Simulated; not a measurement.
# A hop: V_O in YScO₃

An O vacancy in YScO₃ (Pnma), in a supercell of 40 atoms with charge +2. A path for an O atom between two relaxed sites was found by the nudged elastic band method with five images, the highest of which climbs to the saddle (LDA). Points are images; the line only guides the eye.

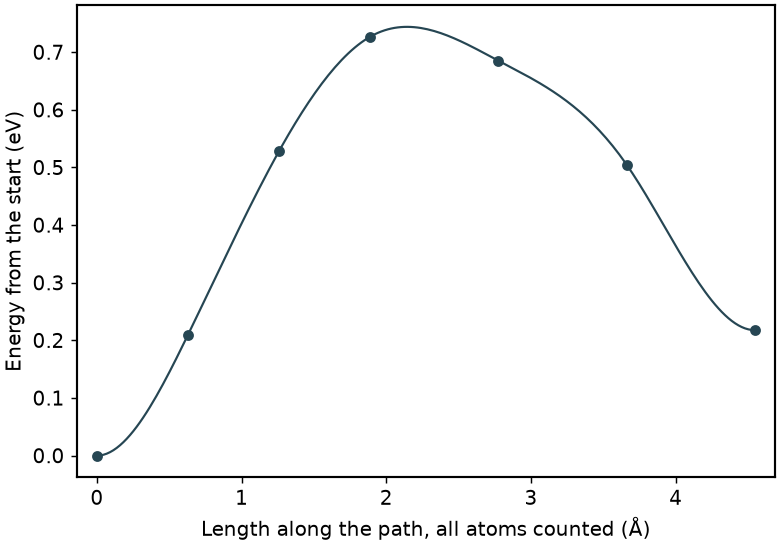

The barrier is 0.73 eV forwards and 0.51 eV back; the end lies 0.22 eV above the start. At the highest image the moving O atom is 1.97 Å from its nearest neighbour, a Sc atom, against 2.01 Å at the start. With an assumed attempt frequency of 10¹³ per second, that means about 6900 hops per second at 400 K. No image-charge correction is applied; it largely cancels along a path at fixed charge. Whether YScO₃ takes this structure at room conditions isn't tested here.

Values given without a source come from calculations.

Cost of the run (nudged elastic band, LDA, Y8Sc8O23, 39 atoms, charge +2, k-mesh 1×1×1, cutoff 420 eV): 7.5 min of wall time on 4 threads of Arm Neoverse V1, shared host.
